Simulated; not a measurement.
**Molecular dynamics, with input and output: GaH5SeO3 (part 1 of 2)**

The run: molecular dynamics of GaH5SeO3. Method and program: RKS r2SCAN/6-31G*.

The geometry comes from this level: PBE0-D4/def2-TZVP. Figures and captions count atoms from 1; the log counts them from 0 in places.

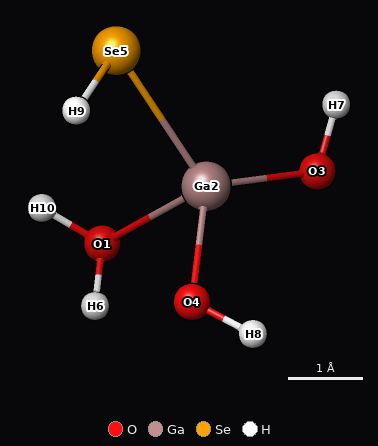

**Figure 1.** The structure as given in the input (ball-and-stick view, seen at a tilt; atoms are numbered from 1 in the order of the input). Sticks mark near contacts. Bond lengths as drawn: Ga–O 1.79 to 2.12 Å, Ga–Se 2.36 Å, H–O 0.96 to 0.97 Å and H–Se 1.47 Å.

Input file:
```yaml
crystal:
  periodic: [false, false, false]
  atoms:
    - {symbol: O, position_ang: [-0.839826, 0.558438, -1.365463]}
    - {symbol: Ga, position_ang: [0.394769, -0.294322, 0.133982]}
    - {symbol: O, position_ang: [1.363243, -1.557585, -0.683505]}
    - {symbol: O, position_ang: [-1.160900, -0.852750, 0.877181]}
    - {symbol: Se, position_ang: [1.377696, 1.676059, 0.972052]}
    - {symbol: H, position_ang: [-1.675635, 0.252349, -0.978211]}
    - {symbol: H, position_ang: [2.298193, -1.356132, -0.744542]}
    - {symbol: H, position_ang: [-1.172054, -1.789210, 1.083349]}
    - {symbol: H, position_ang: [0.307093, 1.794106, 1.970556]}
    - {symbol: H, position_ang: [-0.809580, 1.517945, -1.262598]}
basis:
  gaussian: {orbitals: "6-31G*"}
hamiltonian: {xc: {name: r2SCAN}}
md: {timestep: 1 fs, n_steps: 50, ensemble: nve, temperature: 300, initial_velocities: maxwell_boltzmann, seed: 946}
```

Hardware: 4 threads of AMD EPYC, 15 GiB of memory available, shared host.

Command:
```bash
dft run in.yaml --threads 4 --pin off --events-out ev --progress --plain --max-ram 11315MiB
```

What the program printed:
```
Functional definition: r2SCAN
  name "r2SCAN"
  cite "Furness, Kaplan, Ning, Perdew & Sun, J. Phys. Chem. Lett. 11, 8208 (2020) doi:10.1021/acs.jpclett.0c02405"
  cite "Furness, Kaplan, Ning, Perdew & Sun, J. Phys. Chem. Lett. 11, 9248 (2020) doi:10.1021/acs.jpclett.0c03077"
  parent r2scan
  parameter k0 = 0.174
  parameter k1 = 0.065
  parameter a1 = 4.9479
  exchange = r2scan_x(k0 = k0, k1 = k1, a1 = a1)
  correlation = r2scan_c
1401 factors; their error is unknown
mean field evaluation 1: about -123920.4773 eV, gradient 8.8e1 eV
mean field evaluation 2: about -123867.3581 eV, gradient 1.8e2 eV
mean field evaluation 4: about -123933.2497 eV, gradient 1.4e1 eV
mean field evaluation 8: about -123933.5867 eV, gradient 1.9e-1 eV
mean field evaluation 16: about -123933.5218 eV, gradient 1.4e-3 eV
mean field -123933.52176013 eV, -4554.4729195267 hartree, gradient 3.1e-5 eV, S^2 0.000000; 0 other end points of the search recorded, 0 dependent functions left out
the calculation of the forces begins
reference -123933.52177810 eV, -4554.4729201870 hartree; 47, 47 occupied and 78, 78 virtual orbitals, 1401 factors
md step     0: t =     0.00 fs  T =   300.0 K  F+E_penalty+E_count = -123933.52176013 eV  E_kin = 0.310224 eV  conserved = -123933.21153613 eV  (29 SCF iters)
these checks for a lower state are left out or cut short: starts, cluster_reference, orbital_swaps, neighbouring_geometries, increment
1401 factors; their error is unknown
mean field -123933.50034848 eV, -4554.4721326629 hartree, gradient 2.3e-5 eV, S^2 0.000000; 0 other end points of the search recorded, 0 dependent functions left out
the calculation of the forces begins
reference -123933.50036645 eV, -4554.4721333232 hartree; 47, 47 occupied and 78, 78 virtual orbitals, 1401 factors
md step     1: t =     1.00 fs  T =   280.9 K  F+E_penalty+E_count = -123933.50034848 eV  E_kin = 0.290432 eV  conserved = -123933.20991676 eV  (30 SCF iters)
[... from here on the SCF iterations and repeated set-up lines of each step are left out, up to the last step ...]
md step     2: t =     2.00 fs  T =   235.4 K  F+E_penalty+E_count = -123933.45050242 eV  E_kin = 0.243383 eV  conserved = -123933.20711906 eV  (29 SCF iters)
md step     3: t =     3.00 fs  T =   200.7 K  F+E_penalty+E_count = -123933.41361223 eV  E_kin = 0.207541 eV  conserved = -123933.20607121 eV  (30 SCF iters)
md step     4: t =     4.00 fs  T =   192.6 K  F+E_penalty+E_count = -123933.40626696 eV  E_kin = 0.199137 eV  conserved = -123933.20713005 eV  (30 SCF iters)
md step     5: t =     5.00 fs  T =   196.7 K  F+E_penalty+E_count = -123933.41250183 eV  E_kin = 0.203418 eV  conserved = -123933.20908363 eV  (30 SCF iters)
md step     6: t =     6.00 fs  T =   190.4 K  F+E_penalty+E_count = -123933.40562604 eV  E_kin = 0.196912 eV  conserved = -123933.20871442 eV  (31 SCF iters)
md step     7: t =     7.00 fs  T =   181.2 K  F+E_penalty+E_count = -123933.39349337 eV  E_kin = 0.187341 eV  conserved = -123933.20615204 eV  (30 SCF iters)
md step     8: t =     8.00 fs  T =   196.0 K  F+E_penalty+E_count = -123933.40989111 eV  E_kin = 0.202683 eV  conserved = -123933.20720763 eV  (30 SCF iters)
md step     9: t =     9.00 fs  T =   223.3 K  F+E_penalty+E_count = -123933.44084057 eV  E_kin = 0.230951 eV  conserved = -123933.20988950 eV  (30 SCF iters)
md step    10: t =    10.00 fs  T =   229.8 K  F+E_penalty+E_count = -123933.44759457 eV  E_kin = 0.237593 eV  conserved = -123933.21000183 eV  (30 SCF iters)
md step    11: t =    11.00 fs  T =   209.3 K  F+E_penalty+E_count = -123933.42511213 eV  E_kin = 0.216389 eV  conserved = -123933.20872322 eV  (29 SCF iters)
md step    12: t =    12.00 fs  T =   179.1 K  F+E_penalty+E_count = -123933.39249982 eV  E_kin = 0.185170 eV  conserved = -123933.20732971 eV  (30 SCF iters)
md step    13: t =    13.00 fs  T =   158.3 K  F+E_penalty+E_count = -123933.37087172 eV  E_kin = 0.163745 eV  conserved = -123933.20712692 eV  (30 SCF iters)
md step    14: t =    14.00 fs  T =   149.4 K  F+E_penalty+E_count = -123933.36299201 eV  E_kin = 0.154511 eV  conserved = -123933.20848064 eV  (30 SCF iters)
md step    15: t =    15.00 fs  T =   136.9 K  F+E_penalty+E_count = -123933.35054818 eV  E_kin = 0.141586 eV  conserved = -123933.20896182 eV  (30 SCF iters)
md step    16: t =    16.00 fs  T =   119.7 K  F+E_penalty+E_count = -123933.33030237 eV  E_kin = 0.123791 eV  conserved = -123933.20651163 eV  (30 SCF iters)
md step    17: t =    17.00 fs  T =   127.5 K  F+E_penalty+E_count = -123933.33734806 eV  E_kin = 0.131832 eV  conserved = -123933.20551559 eV  (30 SCF iters)
md step    18: t =    18.00 fs  T =   169.6 K  F+E_penalty+E_count = -123933.38414046 eV  E_kin = 0.175337 eV  conserved = -123933.20880355 eV  (30 SCF iters)
md step    19: t =    19.00 fs  T =   206.1 K  F+E_penalty+E_count = -123933.42432776 eV  E_kin = 0.213092 eV  conserved = -123933.21123579 eV  (31 SCF iters)
md step    20: t =    20.00 fs  T =   202.7 K  F+E_penalty+E_count = -123933.41991885 eV  E_kin = 0.209582 eV  conserved = -123933.21033652 eV  (30 SCF iters)
md step    21: t =    21.00 fs  T =   168.5 K  F+E_penalty+E_count = -123933.38201004 eV  E_kin = 0.174194 eV  conserved = -123933.20781567 eV  (30 SCF iters)
md step    22: t =    22.00 fs  T =   136.6 K  F+E_penalty+E_count = -123933.34766111 eV  E_kin = 0.141272 eV  conserved = -123933.20638922 eV  (30 SCF iters)
md step    23: t =    23.00 fs  T =   126.5 K  F+E_penalty+E_count = -123933.33815507 eV  E_kin = 0.130773 eV  conserved = -123933.20738159 eV  (31 SCF iters)
md step    24: t =    24.00 fs  T =   125.3 K  F+E_penalty+E_count = -123933.33895844 eV  E_kin = 0.129565 eV  conserved = -123933.20939317 eV  (31 SCF iters)
md step    25: t =    25.00 fs  T =   109.9 K  F+E_penalty+E_count = -123933.32262880 eV  E_kin = 0.113597 eV  conserved = -123933.20903156 eV  (31 SCF iters)
md step    26: t =    26.00 fs  T =    88.9 K  F+E_penalty+E_count = -123933.29786977 eV  E_kin = 0.091968 eV  conserved = -123933.20590198 eV  (30 SCF iters)
md step    27: t =    27.00 fs  T =    99.4 K  F+E_penalty+E_count = -123933.30865161 eV  E_kin = 0.102792 eV  conserved = -123933.20585941 eV  (30 SCF iters)
md step    28: t =    28.00 fs  T =   140.6 K  F+E_penalty+E_count = -123933.35492969 eV  E_kin = 0.145381 eV  conserved = -123933.20954838 eV  (30 SCF iters)
md step    29: t =    29.00 fs  T =   167.8 K  F+E_penalty+E_count = -123933.38443516 eV  E_kin = 0.173547 eV  conserved = -123933.21088859 eV  (30 SCF iters)
md step    30: t =    30.00 fs  T =   161.2 K  F+E_penalty+E_count = -123933.37543727 eV  E_kin = 0.166700 eV  conserved = -123933.20873703 eV  (30 SCF iters)
md step    31: t =    31.00 fs  T =   145.9 K  F+E_penalty+E_count = -123933.35759660 eV  E_kin = 0.150886 eV  conserved = -123933.20671014 eV  (30 SCF iters)
md step    32: t =    32.00 fs  T =   148.9 K  F+E_penalty+E_count = -123933.36119091 eV  E_kin = 0.153987 eV  conserved = -123933.20720397 eV  (29 SCF iters)
md step    33: t =    33.00 fs  T =   163.9 K  F+E_penalty+E_count = -123933.37911250 eV  E_kin = 0.169457 eV  conserved = -123933.20965583 eV  (30 SCF iters)
md step    34: t =    34.00 fs  T =   159.5 K  F+E_penalty+E_count = -123933.37579691 eV  E_kin = 0.164896 eV  conserved = -123933.21090122 eV  (31 SCF iters)
md step    35: t =    35.00 fs  T =   125.7 K  F+E_penalty+E_count = -123933.33752300 eV  E_kin = 0.129993 eV  conserved = -123933.20752984 eV  (31 SCF iters)
md step    36: t =    36.00 fs  T =   107.4 K  F+E_penalty+E_count = -123933.31516513 eV  E_kin = 0.111025 eV  conserved = -123933.20413972 eV  (30 SCF iters)
md step    37: t =    37.00 fs  T =   142.2 K  F+E_penalty+E_count = -123933.35453190 eV  E_kin = 0.147022 eV  conserved = -123933.20750941 eV  (30 SCF iters)
md step    38: t =    38.00 fs  T =   191.9 K  F+E_penalty+E_count = -123933.40977391 eV  E_kin = 0.198449 eV  conserved = -123933.21132452 eV  (30 SCF iters)
md step    39: t =    39.00 fs  T =   206.8 K  F+E_penalty+E_count = -123933.42419554 eV  E_kin = 0.213891 eV  conserved = -123933.21030419 eV  (31 SCF iters)
md step    40: t =    40.00 fs  T =   193.8 K  F+E_penalty+E_count = -123933.40816100 eV  E_kin = 0.200432 eV  conserved = -123933.20772878 eV  (30 SCF iters)
md step    41: t =    41.00 fs  T =   185.6 K  F+E_penalty+E_count = -123933.39896342 eV  E_kin = 0.191943 eV  conserved = -123933.20702042 eV  (31 SCF iters)
md step    42: t =    42.00 fs  T =   192.0 K  F+E_penalty+E_count = -123933.40727377 eV  E_kin = 0.198492 eV  conserved = -123933.20878128 eV  (31 SCF iters)
md step    43: t =    43.00 fs  T =   189.0 K  F+E_penalty+E_count = -123933.40641093 eV  E_kin = 0.195402 eV  conserved = -123933.21100906 eV  (31 SCF iters)
md step    44: t =    44.00 fs  T =   152.2 K  F+E_penalty+E_count = -123933.36673281 eV  E_kin = 0.157401 eV  conserved = -123933.20933181 eV  (30 SCF iters)
md step    45: t =    45.00 fs  T =   108.7 K  F+E_penalty+E_count = -123933.31701068 eV  E_kin = 0.112400 eV  conserved = -123933.20461095 eV  (30 SCF iters)
md step    46: t =    46.00 fs  T =   112.6 K  F+E_penalty+E_count = -123933.32218963 eV  E_kin = 0.116389 eV  conserved = -123933.20580017 eV  (30 SCF iters)
md step    47: t =    47.00 fs  T =   150.8 K  F+E_penalty+E_count = -123933.36641626 eV  E_kin = 0.155945 eV  conserved = -123933.21047156 eV  (30 SCF iters)
md step    48: t =    48.00 fs  T =   167.3 K  F+E_penalty+E_count = -123933.38345112 eV  E_kin = 0.173013 eV  conserved = -123933.21043763 eV  (30 SCF iters)
md step    49: t =    49.00 fs  T =   155.8 K  F+E_penalty+E_count = -123933.36864056 eV  E_kin = 0.161091 eV  conserved = -123933.20754998 eV  (30 SCF iters)
these checks for a lower state are left out or cut short: starts, cluster_reference, orbital_swaps, neighbouring_geometries, increment
1401 factors; their error is unknown
mean field -123933.36297455 eV, -4554.4670842641 hartree, gradient 2.3e-5 eV, S^2 0.000000; 0 other end points of the search recorded, 0 dependent functions left out
the calculation of the forces begins
reference -123933.36299246 eV, -4554.4670849222 hartree; 47, 47 occupied and 78, 78 virtual orbitals, 1401 factors
1401 factors; their error is unknown
mean field evaluation 416: about -123931.2954 eV, gradient 2.9e1 eV
mean field -123933.36297455 eV, -4554.4670842641 hartree, gradient 2.3e-5 eV, S^2 0.000000; 1 other end points of the search recorded, 0 dependent functions left out
the calculation of the forces begins
reference -123933.36299246 eV, -4554.4670849222 hartree; 47, 47 occupied and 78, 78 virtual orbitals, 1401 factors
md step    50: t =    50.00 fs  T =   151.7 K  F+E_penalty+E_count = -123933.36297455 eV  E_kin = 0.156841 eV  conserved = -123933.20613333 eV  (31 SCF iters)
```

Timing: the run behind this (10 atoms in its input) needed 53 s of wall time on 4 threads of AMD EPYC 9R45. The machine was shared with other jobs. The program was a development build.
